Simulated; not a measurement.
System: HgF₂, space group Fm-3m, 3 atoms in the cell.

```
Hg F
1.0
     0.00000    2.77818    2.77818
     2.77818    0.00000    2.77818
     2.77818    2.77818    0.00000
Hg F
1 2
Cartesian
  0.0000 0.0000 0.0000
  4.1673 4.1673 4.1673
  1.3891 1.3891 1.3891
```

Level of theory: DFT PBE, scalar-relativistic, plane waves, PAW, no spin polarisation, 8×8×8 k mesh.

What will the density of states look like?

There is a gap; over the k points computed it is 0.94 eV. The upper group of valence states starts about 5.2 eV under the valence-band top, with a gap beneath it; it holds about 22 electrons a cell. Within the window shown, the tallest peak of the filled states lies 0.2 eV under the valence-band top, at about 19 states per eV and cell.

The k mesh is coarse for this system. Spin-orbit coupling is left out, which matters for Hg.

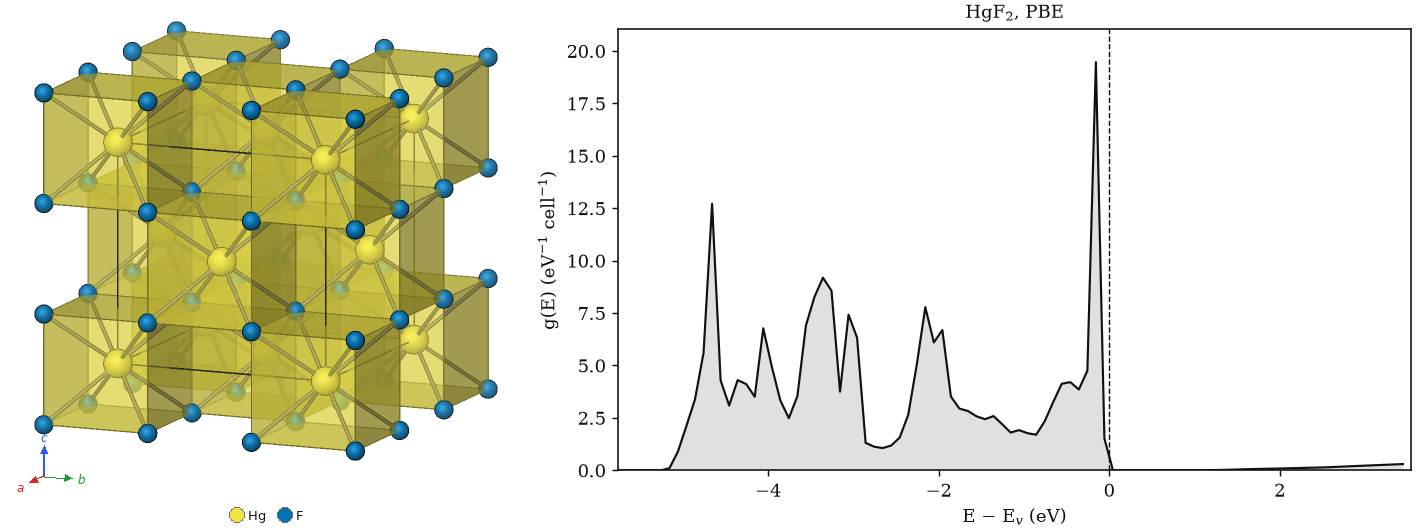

Density of states, beside the structure. Energies are counted from the top of the valence band.

Run time: the run behind this (3 atoms in its input, 3 SCF iterations) needed 3.6 s of wall time on one thread (processor not recorded). Command: `dft run input.yaml --threads 1 --pin off --max-ram 1331MiB --backend cpu --events-out ev --progress --plain --runs-dir out`. The program was a development build.
